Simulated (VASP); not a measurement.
# LaS: the relaxed cell at several levels

Which functional gives the lattice of LaS as experiment finds it, and is a dearer one worth its cost? The levels: PBEsol, LDA, PBE, r2SCAN and PBEsol + D3(BJ). The start is a cell from a database of measured crystal structures.

Calculated with VASP 6.6.1; PBEsol; plane waves and PAW (La, S), in the first sound run; inputs show where later runs differ.

**What experiment says.**

For LaS, NaCl type (B1) (LaS powder), “Elastic constants and high-pressure structural transitions in lanthanum monochalcogenides from experiment and theory” (2007, arxiv:cond-mat/0701778) gives, by synchrotron x-ray diffraction: lattice constant a (cubic lattice constant at ambient pressure) 5.852 Å.

**1. Set-up**

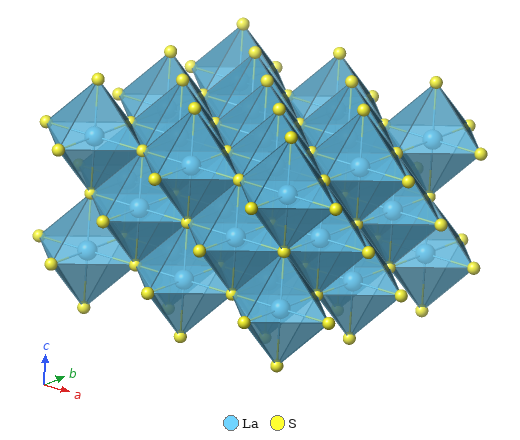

The starting structure, seen from a free direction (lanthanum blue, sulfur yellow). 2×2×1 cells are drawn. This picture shows the conventional cell, with its axes. Some periodic images of atoms are drawn too.

As a file:

```
La S
1.0
     0.00000    2.92700    2.92700
     2.92700    0.00000    2.92700
     2.92700    2.92700    0.00000
La S
1 1
Direct
  0.00000 0.00000 0.00000
  0.50000 0.50000 0.50000
```

**2. Relaxation with PBEsol**

The start need not lie at this functional's minimum. ISIF = 3 frees volume, shape and positions, and EDIFFG sets the threshold on forces and stress at which the search stops. PBEsol restores the gradient expansion of exchange and is tuned for the cells of solids.

Contents of INCAR:

```
SYSTEM = LaS
PREC = Accurate
ENCUT = 520
EDIFF = 1E-06
NELM = 100
ISMEAR = -1
SIGMA = 0.05
LREAL = .FALSE.
ALGO = Normal
GGA = PS
NBANDS = 14
LASPH = .TRUE.
LORBIT = 11
LWAVE = .FALSE.
LCHARG = .FALSE.
KPAR = 2
IBRION = 2
NSW = 60
ISIF = 3
EDIFFG = -0.01
```

Contents of POSCAR:

```
LaS
1.0
    0.0000000000      2.9270000000      2.9270000000
    2.9270000000      0.0000000000      2.9270000000
    2.9270000000      2.9270000000      0.0000000000
La S
1 1
Direct
    0.0000000000      0.0000000000      0.0000000000
    0.5000000000      0.5000000000      0.5000000000
```

Contents of KPOINTS:

```
Automatic mesh
0
Gamma
7 7 7
0 0 0
```

The projector-augmented-wave data sets are La and S (PBE family, release 64).

Command:

```sh
$ mpirun -np 2 vasp_std
```

The log of the run:

```text
[banner, memory and clock lines left out]
running    2 mpi-ranks, on    1 nodes
 distrk:  each k-point on    1 cores,    2 groups
 distr:  one band on    1 cores,    1 groups

 POSCAR found type information on POSCAR LaS
 POSCAR found :  2 types and       2 ions
|                                                                             |
|               ----> ADVICE to this user running VASP <----                  |
|                                                                             |
|     You enforced a specific xc type in the INCAR file but a different       |
|     [... a line on the potential file left out ...]
|     I HOPE YOU KNOW WHAT YOU ARE DOING!                                     |
|                                                                             |

 LDA part: xc-table for (Slater+PW92), standard interpolation
 POSCAR, INCAR and KPOINTS ok, starting setup
 FFT: planning ... GRIDC
 FFT: planning ... GRID_SOFT
 FFT: planning ... GRID
 WAVECAR not read
 entering main loop
       N       E                     dE             d eps       ncg     rms          rms(c)
DAV:   1     0.149872952860E+03    0.14987E+03   -0.61337E+03   560   0.165E+03
DAV:   2     0.134516870216E+01   -0.14853E+03   -0.13996E+03   780   0.234E+02
DAV:   3    -0.134638729264E+02   -0.14809E+02   -0.14297E+02   852   0.112E+02
DAV:   4    -0.143093245305E+02   -0.84545E+00   -0.78012E+00  1012   0.199E+01
DAV:   5    -0.143481725888E+02   -0.38848E-01   -0.38801E-01   838   0.412E+00    0.458E+00
DAV:   6    -0.142004629404E+02    0.14771E+00   -0.41771E-01   874   0.326E+00    0.307E+00
DAV:   7    -0.141835720447E+02    0.16891E-01   -0.10698E-01   984   0.232E+00    0.135E+00
DAV:   8    -0.141843073764E+02   -0.73533E-03   -0.29955E-02   912   0.156E+00    0.291E-01
DAV:   9    -0.141840457670E+02    0.26161E-03   -0.49053E-03  1060   0.654E-01    0.146E-01
DAV:  10    -0.141846252585E+02   -0.57949E-03   -0.25402E-03   788   0.488E-01    0.439E-02
DAV:  11    -0.141846569516E+02   -0.31693E-04   -0.89636E-04  1072   0.306E-01    0.547E-02
DAV:  12    -0.141847250142E+02   -0.68063E-04   -0.30239E-04   804   0.159E-01    0.200E-02
DAV:  13    -0.141847425686E+02   -0.17554E-04   -0.88591E-05  1072   0.714E-02    0.206E-02
DAV:  14    -0.141847456440E+02   -0.30754E-05   -0.22910E-05   802   0.411E-02    0.551E-03
DAV:  15    -0.141847456441E+02   -0.11346E-09   -0.15193E-06   710   0.136E-02
   1 F= -.14184746E+02 E0= -.14178240E+02  d E =-.141847E+02
 curvature:   0.00 expect dE= 0.000E+00 dE for cont linesearch  0.000E+00
 trial: gam= 0.00000 g(F)=  0.362E-60 g(S)=  0.323E-01 ort = 0.000E+00 (trialstep = 0.100E+01)
 search vector abs. value=  0.323E-01
 bond charge predicted
       N       E                     dE             d eps       ncg     rms          rms(c)
DAV:   1    -0.143806767955E+02   -0.19593E+00   -0.60574E+00   740   0.240E+01    0.288E+00
DAV:   2    -0.142269563041E+02    0.15372E+00   -0.43934E-01   902   0.929E+00    0.109E+00
DAV:   3    -0.141845700149E+02    0.42386E-01   -0.20898E-01   958   0.427E+00    0.589E-01
DAV:   4    -0.141850989438E+02   -0.52893E-03   -0.13868E-02   924   0.127E+00    0.208E-01
DAV:   5    -0.141851969640E+02   -0.98020E-04   -0.33991E-03  1030   0.518E-01    0.137E-01
DAV:   6    -0.141853583687E+02   -0.16140E-03   -0.63324E-04  1022   0.145E-01    0.460E-02
DAV:   7    -0.141853404024E+02    0.17966E-04   -0.13048E-04   916   0.973E-02    0.390E-02
DAV:   8    -0.141853477791E+02   -0.73767E-05   -0.19463E-05   820   0.390E-02    0.202E-02
DAV:   9    -0.141853495339E+02   -0.17548E-05   -0.69567E-06   890   0.177E-02    0.109E-02
DAV:  10    -0.141853520678E+02   -0.25340E-05   -0.11280E-05   762   0.248E-02    0.328E-03
DAV:  11    -0.141853524219E+02   -0.35405E-06   -0.17266E-06   702   0.137E-02
   2 F= -.14185352E+02 E0= -.14179147E+02  d E =-.606778E-03
 trial-energy change:   -0.000607  1 .order    0.000060   -0.032306    0.032427
 step:   0.5145(harm=  0.4991)  dis= 0.00000  next Energy=   -14.193147 (dE=-0.840E-02)
 bond charge predicted
       N       E                     dE             d eps       ncg     rms          rms(c)
DAV:   1    -0.142406111933E+02   -0.55259E-01   -0.14192E+00   734   0.112E+01    0.135E+00
DAV:   2    -0.142017321641E+02    0.38879E-01   -0.15101E-01   948   0.498E+00    0.496E-01
DAV:   3    -0.141930908859E+02    0.86413E-02   -0.35437E-02   954   0.160E+00    0.188E-01
DAV:   4    -0.141931247897E+02   -0.33904E-04   -0.13684E-03  1036   0.240E-01    0.135E-01
DAV:   5    -0.141931563746E+02   -0.31585E-04   -0.33197E-04   956   0.126E-01    0.485E-02
DAV:   6    -0.141931744939E+02   -0.18119E-04   -0.13505E-04   944   0.986E-02    0.958E-03
DAV:   7    -0.141931767037E+02   -0.22098E-05   -0.20284E-05  1022   0.365E-02    0.860E-03
DAV:   8    -0.141931779646E+02   -0.12609E-05   -0.35014E-06   754   0.145E-02    0.381E-03
DAV:   9    -0.141931784098E+02   -0.44518E-06   -0.33771E-07   388   0.796E-03
   3 F= -.14193178E+02 E0= -.14186826E+02  d E =-.843277E-02
 curvature:  -0.25 expect dE=-0.276E-06 dE for cont linesearch -0.276E-06
 trial: gam=-0.00582 g(F)=  0.142E-65 g(S)=  0.111E-05 ort = 0.189E-03 (trialstep = 0.903E+00)
 search vector abs. value=  0.138E-09
 reached required accuracy - stopping structural energy minimisation
```

Wall time 15 s (2 MPI ranks of Intel Xeon 6975P-C (Granite Rapids), shared host); peak memory 0.36 GiB; 30 s of CPU time.

Lines that name or quote the potential files are left out of all logs, and their timing lines are given in words.

Parts of OUTCAR (step 2):

```text
ion  position               nearest neighbor table
   1  0.000  0.000  0.000-   2 2.93   2 2.93   2 2.93   2 2.93   2 2.93   2 2.93
   2  0.500  0.500  0.500-   1 2.93   1 2.93   1 2.93   1 2.93   1 2.93   1 2.93

  LATTYP: Found a face centered cubic cell.
 ALAT       =     5.8540000000

 Subroutine GETGRP returns: Found 48 space group operations
 (whereof 48 operations were pure point group operations)

The static configuration has the point symmetry O_h .

 Found     20 irreducible k-points:

   k-points           NKPTS =     20   k-points in BZ     NKDIM =     20   number of bands    NBANDS=     14

   dimension x,y,z NGX =    32 NGY =   32 NGZ =   32
   dimension x,y,z NGXF=    64 NGYF=   64 NGZF=   64

   ENCUT  =  520.0 eV  38.22 Ry    6.18 a.u.   7.70  7.70  7.70*2*pi/ulx,y,z

   NELECT =      17.0000    total number of electrons

 k-points in reciprocal lattice and weights: Automatic mesh
   0.00000000  0.00000000  0.00000000       0.003
   0.14285714  0.00000000  0.00000000       0.023
   0.28571429  0.00000000  0.00000000       0.023
   0.42857143  0.00000000  0.00000000       0.023
   0.14285714  0.14285714  0.00000000       0.017
   0.28571429  0.14285714  0.00000000       0.070
   0.42857143  0.14285714  0.00000000       0.070
  -0.42857143  0.14285714  0.00000000       0.070
  -0.28571429  0.14285714  0.00000000       0.070
[...]
-0.42857143  0.42857143  0.14285714       0.070
  -0.28571429  0.42857143  0.14285714       0.070

 average (electrostatic) potential at core
       1 -95.0743       2 -83.4008

 E-fermi :   9.1124

 k-point     1 :       0.0000    0.0000    0.0000
  band No.  band energies     occupation
    ...
      4      -7.4127      2.00000
      5      -4.8782      2.00000
      6       5.7924      2.00000
      7       5.7924      2.00000
      8       5.7924      2.00000
      9       9.1847      0.38135
     10       9.1847      0.38135
     11       9.1847      0.38135
     12      10.1978      0.00000
     13      10.1978      0.00000
    ...

 k-point     2 :       0.1429    0.0000    0.0000
  band No.  band energies     occupation
    ...
      5      -4.4747      2.00000
      6       5.1329      2.00000
      7       5.3838      2.00000
      8       5.3838      2.00000
      9       9.1333      0.79399
     10       9.4849      0.00116
     11       9.4849      0.00116
     12      10.6486      0.00000
     13      10.6486      0.00000
     14      10.8172      0.00000

 k-point     3 :       0.2857    0.0000    0.0000
  band No.  band energies     occupation
    ...
      4      -7.4514      2.00000
      5      -3.7649      2.00000
      6       4.0238      2.00000
      7       4.7068      2.00000
      8       4.7068      2.00000
      9       9.4151      0.00468
     10      10.1794      0.00000
     11      10.1794      0.00000
     12      11.0063      0.00000
     13      11.0063      0.00000
    ...

  Total       -0.0039108     -0.0039108     -0.0039108      0.0000000     -0.0000000      0.0000000
  in kB       -0.1280951     -0.1280951     -0.1280951      0.0000000     -0.0000000      0.0000000
  external PRESSURE =      -0.1280951 kB  Pullay stress =       0.0000000 kB

  energy-cutoff  :      520.00
  volume of cell :       48.92
      direct lattice vectors                 reciprocal lattice vectors
    -0.000000000  2.902728308  2.902728308    -0.172251739  0.172251739  0.172251739
     2.902728308  0.000000000  2.902728308     0.172251739 -0.172251739  0.172251739
     2.902728308  2.902728308  0.000000000     0.172251739  0.172251739 -0.172251739

 POSITION                                       TOTAL-FORCE (eV/Angst)
 -----------------------------------------------------------------------------------
      0.00000      0.00000      0.00000         0.000000      0.000000     -0.000000
      2.90273      2.90273      2.90273         0.000000      0.000000      0.000000
 -----------------------------------------------------------------------------------
    total drift:                                0.000000     -0.000000     -0.000000

  FREE ENERGIE OF THE ION-ELECTRON SYSTEM (eV)
  ---------------------------------------------------
  free  energy   TOTEN  =       -14.1931784098 eV

  energy  without entropy=      -14.1804733083  energy(sigma->0) =      -14.18682586

 reached required accuracy - stopping structural energy minimisation

 total charge
# of ion       s       p       d       f       tot
--------------------------------------------------
    1        2.021   5.634   0.759   0.182   8.597
    2        1.318   2.421   0.000   0.000   3.739
--------------------------------------------------
tot          3.340   8.055   0.759   0.182  12.336

[... 3 further parts left out ...]
```

CONTCAR:

```
LaS
   1.00000000000000
    -0.0000000000000000    2.9027283082779638    2.9027283082779638
     2.9027283082779638    0.0000000000000000    2.9027283082779638
     2.9027283082779638    2.9027283082779638    0.0000000000000000
  La              S
     1     1
Direct
     0.0000000000000000    0.0000000000000000    0.0000000000000000
     0.5000000000000000    0.5000000000000000    0.5000000000000000
```

This run has no spin polarisation. Its electron count is odd, so without a moment it is a metal by construction. The k-mesh is coarse for a metal. The PAW data sets were made with PBE, which is usual practice but a small mismatch for other functionals. The run keeps the 48 symmetry operations of its start, so it cannot find a distortion of lower symmetry.

Relaxation path:

```csv
step,energy less that of the first step (eV),largest force (eV/Å),pressure (GPa),volume (Å³)
1,0.0000,0.0000,-2.13,50.15
2,-0.0006,0.0000,2.25,47.77
3,-0.0084,0.0000,-0.01,48.92
```

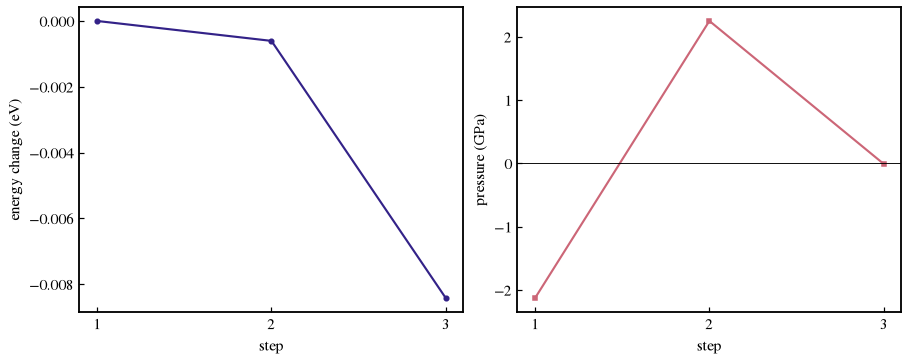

Energy and pressure along the relaxation.

```csv
"conventional cell, symmetrised",before,after,change
a (Å),5.854,5.805,-0.8 %
b (Å),5.854,5.805,-0.8 %
c (Å),5.854,5.805,-0.8 %
volume (Å³/atom),25.08,24.46,-2.5 %
```

The relaxed structure:

```xyz
2
Lattice="0.0000 2.9027 2.9027 2.9027 0.0000 2.9027 2.9027 2.9027 0.0000" Properties=species:S:1:pos:R:3 pbc="T T T"
La    0.0000    0.0000    0.0000
S     2.9027    2.9027    2.9027
```

Numbers from this step:

```yaml
electrons: 17
bands: 14
irreducible_k_points: 20
symmetry_operations: 48
free_energy_toten: -14.19 eV
energy_at_zero_smearing: -14.19 eV
fermi_energy: 9.112 eV
pressure: -0.01281 GPa
metallic: yes
scf_cycles_over_all_ionic_steps: 35
```

It ends with forces that vanish by symmetry and a pressure of -0.01 GPa. The volume lies -2.5 % from that of the database's start, which holds the thermal and zero-point expansion of its experiment. The conventional cell has a = 5.805 Å.

[end of part 1 of 3]

[Lines on the potential files, build, host, timing and source positions are cut from VASP's logs without a mark.]

[Logs are printed without paths, hosts, clocks, repeated set-up lines and the standing remarks that a program may print on its own settings, such as how far it seeks lower states.]

[Hosts, paths, dates, database ids (printed as entryN), source tags and the programs' standing remarks are cut or masked in the printed files.]

[A measured line is paired with the nearest computed mode of its activity, which favours agreement.]

[In band tables of VASP the shares of atoms and orbitals are scaled to a sum of 1 inside the atoms' spheres.]
